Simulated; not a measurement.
**LiPb: how the settings move a relaxation**

Aim: see which settings change the result for LiPb, by how much, and at what cost.

Program: an electronic-structure code. Level of theory: reference: DFT, LDA, PAW with the program's default frozen-core files, scalar-relativistic; relaxation of cell and atoms. These are calculated values, not measurements.

## 1. The system as given

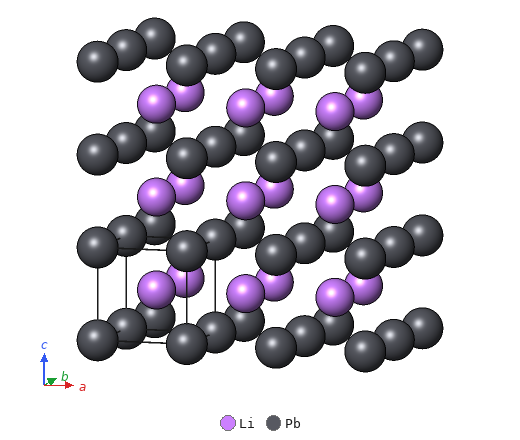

Start, viewed slightly off an axis; lithium purple, lead dark grey. 3×2×3 cells are drawn. Atoms on the faces are drawn again on the opposite ones.

Structure file:

```
Li Pb
1.0
     3.52200    0.00000    0.00000
     0.00000    3.52200    0.00000
     0.00000    0.00000    3.52200
Li Pb
1 1
Direct
  0.50000 0.50000 0.50000
  0.00000 0.00000 0.00000
```

## 2. The reference run

Input file input.yaml:

```yaml
crystal:
  lattice:
    - [3.522, 0.0, 0.0]
    - [0.0, 3.522, 0.0]
    - [0.0, 0.0, 3.522]
  atoms:
    - { symbol: Li, position: [0.5, 0.5, 0.5] }
    - { symbol: Pb, position: [0.0, 0.0, 0.0] }
kpoints:
  mp_grid: { grid: [14, 14, 14] }
scf:
  occupations: { method: fermi_dirac, width: 0.1 }
hamiltonian:
  xc: lda
  pseudopotentials: { kind: paw }
relax:
  f_tol: 0.002
  max_steps: 80
  cell: {}
output:
  forces: true
  stress: true
```

Run with:

```sh
dft run input.yaml --threads 1 --pin off --max-ram 2560MiB --backend cpu --events-out ev --progress --plain --runs-dir out
```

The main lines of its log:

```text
[...]
Basis set: ecut = 420 eV, 847 PW (Γ)
[...]
k-points: 120 of 2744
[...]
SCF iter   1: F=—  HF=-11804.660782 eV  |F-HF|=—  |Δ(HF+E_count)|=         —  Δρ=5.35e-3  dr2=6.13e-3  ethr=1.77e-3  ⟨swp⟩=5.7  Hψ=8692  notcnv=0
preconditioner: auto → none  [metal: Δε(μ)=0.041 eV  Ē_g=17.788 eV  σ=0.100 eV  W_gap=0.10  n_scr=6 (ndim 8)  ℏωp=21.8 eV  f_vac=0.000  D(μ)=0.64/eV (n_scr^D=0)  sad-step TF]
SCF iter   2: F=—  HF=-11804.656138 eV  |F-HF|=—  |Δ(HF+E_count)|=   4.64e-3  Δρ=2.58e-3  dr2=1.62e-3  ethr=3.61e-5  ⟨swp⟩=2.5  Hψ=3248  notcnv=0
[...]
relax step   1: F+E_penalty+E_count = -11804.65487477 eV  Δ(F+E_penalty+E_count) = +0.000e0 eV  max|allowed force component| = 3.665e-30 eV/Å  Δτ_max = 0.0000 Å  P = -1.872 GPa  Ω = 43.689 Å³  (6 SCF iters, dr2 threshold 1.00e-7 eV, accepted)
[...]
Basis set: ecut = 420 eV, 799 PW (Γ)
[...]
relax step   2: F+E_penalty+E_count = -11804.66739485 eV  Δ(F+E_penalty+E_count) = -1.252e-2 eV  max|allowed force component| = 2.465e-31 eV/Å  Δτ_max = 0.0000 Å  P = +0.679 GPa  Ω = 40.791 Å³  energy of the carried Pulay correction = +2.733e-4 eV  (5 SCF iter
[...]
relax step   3: F+E_penalty+E_count = -11804.66870915 eV  Δ(F+E_penalty+E_count) = -1.314e-3 eV  max|allowed force component| = 1.479e-30 eV/Å  Δτ_max = 0.0000 Å  P = -0.061 GPa  Ω = 41.524 Å³  energy of the carried Pulay correction = +2.012e-4 eV  (4 SCF iter
[...]
relax step   4: F+E_penalty+E_count = -11804.66872700 eV  Δ(F+E_penalty+E_count) = -1.785e-5 eV  max|allowed force component| = 2.761e-30 eV/Å  Δτ_max = 0.0000 Å  P = -0.002 GPa  Ω = 41.463 Å³  energy of the carried Pulay correction = +2.071e-4 eV  (3 SCF iter
[...]
SCF iter   4: F=—  HF=-11804.668532 eV  |F-HF|=—  |Δ(HF+E_count)|=  3.60e-10  Δρ=6.07e-7  dr2=3.75e-11  ethr=1.55e-11  ⟨swp⟩=2.0  Hψ=2321  notcnv=0
SCF iter   5: F=-11804.668532 eV  HF=-11804.668532 eV  |F-HF|=5.46e-12  |Δ(HF+E_count)|=  3.64e-12  Δρ=3.89e-8  dr2=3.01e-13  ethr=1.00e-12  ⟨swp⟩=5.7  Hψ=5591  notcnv=0
[...]
relax step   5: F+E_penalty+E_count = -11804.66853235 eV  Δ(F+E_penalty+E_count) = +1.947e-4 eV  max|allowed force component| = 1.019e-30 eV/Å  Δτ_max = 0.0000 Å  P = -0.004 GPa  Ω = 41.463 Å³  stress off target by 4.42e-3 GPa  SCF on the basis re-selected at 
[...]
SCF converged after 5 iterations
Free energy (F): -11804.668532 eV
[...]
E sigma→0 (E₀):  -11804.658568 eV
[...]
Fermi energy:    8.733979 eV
[...]
  P = ⅓ Tr σ = -0.0044 GPa (-0.044 kbar)
--- Relaxed structure (4 steps of the walk, 4 accepted, 1 SCFs on fresh bases) ---
[...]
```

Wall time 7 s (1 thread of Intel Xeon 6975P-C (Granite Rapids), shared host); peak memory 0.37 GiB.

## 3. Changing settings: lower_state_search full, xc pbe, pseudopotentials.source jth

input.yaml: that of step 2 with these lines changed.

```diff
@@ -12,5 +12,6 @@
   occupations: { method: fermi_dirac, width: 0.1 }
+  lower_state_search: full
 hamiltonian:
-  xc: lda
-  pseudopotentials: { kind: paw }
+  xc: pbe
+  pseudopotentials: { kind: paw, source: jth }
 relax:
```

Run with:

```sh
dft run input.yaml --threads 1 --pin off --max-ram 2560MiB --backend cpu --events-out ev --progress --plain --runs-dir out
```

Log, cut to the lines that bear on the results:

```text
Warning: <dir> the checks of this Li dataset prove no rule for summing its radial tables, as where they were carried onto another mesh than they were made on, and Gregory's rule is taken, under which a leading mesh point left out moves its sums only by what lay on the interval it spanned. [...]
Warning: <dir> the checks of this Pb dataset prove no rule for summing its radial tables, as where they were carried onto another mesh than they were made on, and Gregory's rule is taken, under which a leading mesh point left out moves its sums only by what lay on the interval it spanned. [...]
the run goes by scf.lower_state_search full: where its kind and settings allow, a search for a lower-energy state can add stability tests and further SCF calculations, which can take many times as long as the SCF (see the manual's entry of the key); standard usually adds fewer, off none
[...]
Pseudopotentials: kind: paw
Pseudopotential: Li, paw, valence charge 3, recommended cutoff 1170 eV (normal), Li.paw
Pseudopotential: Pb, paw, valence charge 14, recommended cutoff 1800 eV (normal), Pb.paw
Functional definition: PBE
[...]
Crystal: 2 atoms, lattice volume = 43.689 Å³
Basis set: ecut = 1800 eV, 7521 PW (Γ), exchange–correlation on 100×100×100 points (8 copies of the dense FFT grid, shifted against one another)
Bands: 13, of which v1, the nominal top of the filled ones, is band 9 counted from 1 (8 counted from 0)
Symmetry: 48 space group operations
Space group: Pm-3m (ITA 221), of the structure as read, at distance tolerance 3.5e-5 Å
k-points: 120 of 2744
[...]
  cell:  # Å, volume = 45.7597 Å³
    - [3.5767980317446013, 3.980255218400287e-33, -6.419766481290786e-34]
    - [1.925929944387236e-33, 3.5767980317446013, 6.419766481290786e-35]
    - [-5.135813185032629e-34, 6.419766481290786e-35, 3.5767980317446013]
  atoms:
    - { symbol: Li, position: [0.5, 0.5, 0.5] }
    - { symbol: Pb, position: [-1.2394779123445343e-33, 1.3852988432086856e-33, 1.4582093086407653e-34] }
--- Search for a lower minimum behind the relaxation: the rows below count on from the relaxation's ---
[...]
SCF iter   7: F=-12049.604381 eV  HF=-12049.604381 eV  |F-HF|=2.87e-8  |Δ(HF+E_count)|=   5.60e-7  Δρ=8.81e-6  dr2=4.37e-8  ethr=5.88e-10  ⟨swp⟩=3.1  Hψ=5176  notcnv=0
[...]
SCF converged after 5 iterations
Free energy (F): -12049.604381 eV
[...]
E sigma→0 (E₀):  -12049.593754 eV
Entropy (-TS):   -0.021254 eV (-10.627 meV/atom)
Fermi energy:    7.519540 eV
[...]
--- Forces (eV/Å), atoms counted from 1 ---
  atom   1  Li     0.00000000     0.00000000     0.00000000
  atom   2  Pb     0.00000000    -0.00000000     0.00000000
[...]
--- Stress (GPa, compression-positive) ---
       -0.028069      -0.000000      -0.000000
       -0.000000      -0.028069      -0.000000
       -0.000000      -0.000000      -0.028069
  P = ⅓ Tr σ = -0.0281 GPa (-0.281 kbar)
--- Band table (eV; the first three rows and the last of 120) ---
[...]
--- Relaxed structure (3 steps of the walk, 3 accepted, 1 SCFs on fresh bases) ---
  F+E_penalty+E_count = -12049.60438082 eV   max|allowed force component| = 9.142e-31 eV/Å   (the final SCF, on the basis selected at the relaxed cell)
  cell:  # Å, volume = 45.7597 Å³
    - [3.5767980317446013, 3.980255218400287e-33, -6.419766481290786e-34]
    - [1.925929944387236e-33, 3.5767980317446013, 6.419766481290786e-35]
    - [-5.135813185032629e-34, 6.419766481290786e-35, 3.5767980317446013]
  atoms:
    - { symbol: Li, position: [0.5, 0.5, 0.5] }
    - { symbol: Pb, position: [-1.2394779123445343e-33, 1.3852988432086856e-33, 1.4582093086407653e-34] }
```

Wall time 81 s (1 thread of Intel Xeon 6975P-C (Granite Rapids), shared host); peak memory 1.1 GiB.

Total energies don't compare across a change of functional and potentials; the final volume goes from 41.46 to 45.76 Å³. The search for lower states changed too. Cost: 27 SCF cycles against 23, 81 s against 7 s.

## 4. Changing settings: mp_grid.grid [18, 18, 18], mixing.algorithm anderson, mixing.beta 0.5, mixing.ndim 4

input.yaml: that of step 2 with these lines changed.

```diff
@@ -9,5 +9,6 @@
 kpoints:
-  mp_grid: { grid: [14, 14, 14] }
+  mp_grid: { grid: [18, 18, 18] }
 scf:
   occupations: { method: fermi_dirac, width: 0.1 }
+  mixing: { algorithm: anderson, beta: 0.5, ndim: 4 }
 hamiltonian:
```

Run with:

```sh
dft run input.yaml --threads 1 --pin off --max-ram 2560MiB --backend cpu --events-out ev --progress --plain --runs-dir out
```

Log, cut to the lines that bear on the results:

```text
[...]
Pseudopotentials: kind: paw
Pseudopotential: Li, paw, valence charge 3, recommended cutoff 420 eV (normal), Li.paw
Pseudopotential: Pb, paw, valence charge 14, recommended cutoff 420 eV (normal), Pb.paw
Functional definition: SPW92
[...]
Crystal: 2 atoms, lattice volume = 43.689 Å³
Basis set: ecut = 420 eV, 847 PW (Γ)
Bands: 13, of which v1, the nominal top of the filled ones, is band 9 counted from 1 (8 counted from 0)
Symmetry: 48 space group operations
Space group: Pm-3m (ITA 221), of the structure as read, at distance tolerance 3.5e-5 Å
k-points: 220 of 5832
[...]
SCF iter   1: F=—  HF=-11804.657089 eV  |F-HF|=—  |Δ(HF+E_count)|=         —  Δρ=5.36e-3  dr2=6.21e-3  ethr=1.77e-3  ⟨swp⟩=5.7  Hψ=15869  notcnv=0
[...]
Entropy (-TS):   -0.021446 eV (-10.723 meV/atom)
Fermi energy:    8.732207 eV
[...]
--- Forces (eV/Å), atoms counted from 1 ---
  atom   1  Li    -0.00000000    -0.00000000     0.00000000
  atom   2  Pb     0.00000000     0.00000000    -0.00000000
[...]
--- Stress (GPa, compression-positive) ---
       -0.004181       0.000000       0.000000
        0.000000      -0.004181       0.000000
        0.000000       0.000000      -0.004181
  P = ⅓ Tr σ = -0.0042 GPa (-0.042 kbar)
--- Relaxed structure (4 steps of the walk, 4 accepted, 1 SCFs on fresh bases) ---
  F+E_penalty+E_count = -11804.66421101 eV   max|allowed force component| = 3.944e-31 eV/Å   (the final SCF, on the basis selected at the relaxed cell)
  cell:  # Å, volume = 41.5123 Å³
    - [3.462520534567149, -7.0617431294198645e-34, -8.9876730738071e-34]
    - [-7.0617431294198645e-34, 3.462520534567149, 0.0]
    - [-8.9876730738071e-34, 0.0, 3.462520534567149]
  atoms:
    - { symbol: Li, position: [0.5, 0.5, 0.5] }
    - { symbol: Pb, position: [2.072240062944848e-48, -4.374627925922221e-34, -2.072240062944848e-48] }
```

Run time: 14 s. Hardware: 1 thread of Intel Xeon 6975P-C (Granite Rapids), shared host; peak memory 0.43 GiB.

Changing the k-point mesh and mixing moves the energy by +2.2 meV/atom. Mixing only sets the path, so the shift comes from the other change. Sampling errors of the energy have no fixed sign. The other settings changed steer the path, not the converged energy, so the shift is the mesh's. Cost: 26 SCF cycles against 23, 14 s against 7 s.

## 5. Side by side

```
                                                                                    run     ending   energy change  pressure (GPa)  gap (eV)  force (eV/Å)  cycles  time
                                                                              reference  converged               0             0.0      0.00          0.00      23   7 s
                        1: lower_state_search full, xc pbe, pseudopotentials.source jth  converged  not comparable             0.0      0.00          0.00      27  81 s
2: mp_grid.grid [18, 18, 18], mixing.algorithm anderson, mixing.beta 0.5, mixing.ndim 4  converged   +2.2 meV/atom             0.0      0.00          0.00      26  14 s
```

«mp_grid.grid [18, 18, 18], mixing.algorithm anderson, mixing.beta 0.5, mixing.ndim 4» moves the energy by +2.2 meV/atom. Of the variants the dearest is «lower_state_search full, xc pbe, pseudopotentials.source jth» (81 s), the cheapest «mp_grid.grid [18, 18, 18], mixing.algorithm anderson, mixing.beta 0.5, mixing.ndim 4» (14 s), on a shared host.
